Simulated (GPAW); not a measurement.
# The Mg K absorption edge of LiMg

LiMg (space group P6̄m2, No. 187); a = 3.108 Å and c = 5.025 Å. Nearest to the absorbing atom are six Li at 3.09 Å and six Mg at 3.11 Å. The Mg K edge was computed with LDA in GPAW, from dipole transitions into the empty bands. One of the 16 atoms of the repeated cell carries a core hole, and the excited electron sits in the lowest empty state. The lines are broadened by a Gaussian of 0.9 eV full width that widens to 3.5 eV at 25 eV.

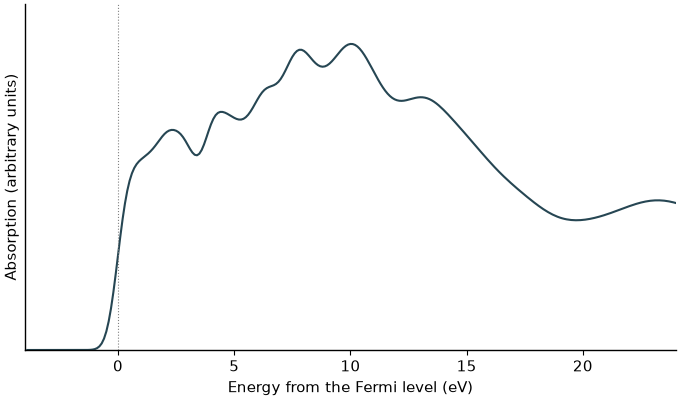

The highest maxima, equal to within 3 %, lie 7.8 and 10.0 eV above the Fermi level; further maxima stand at 2.3 eV, 4.4 eV, 13.0 eV and 23.2 eV (72 %, 78 %, 83 % and 49 % of its height). Half of the greatest height is reached at 0.4 eV. Only 7.4 Å part a hole from its images, so a larger cell could change the shape somewhat. Whether LiMg takes this structure at room conditions isn't tested here.

What the underlying runs cost (GPAW, LDA, LiMg, cutoff 500 eV), all on 4 MPI ranks of Arm Neoverse V2, shared host:

| run | atoms | k-mesh | spectrum's k-mesh | empty bands | core hole | wall time |
| --- | --- | --- | --- | --- | --- | --- |
| SCF | 2 | 9×9×5 | – | – | – | 3.5 s |
| core-level spectrum | 16 | 4×4×4 | 5×5×5 | 202 | XCH | 11 min |
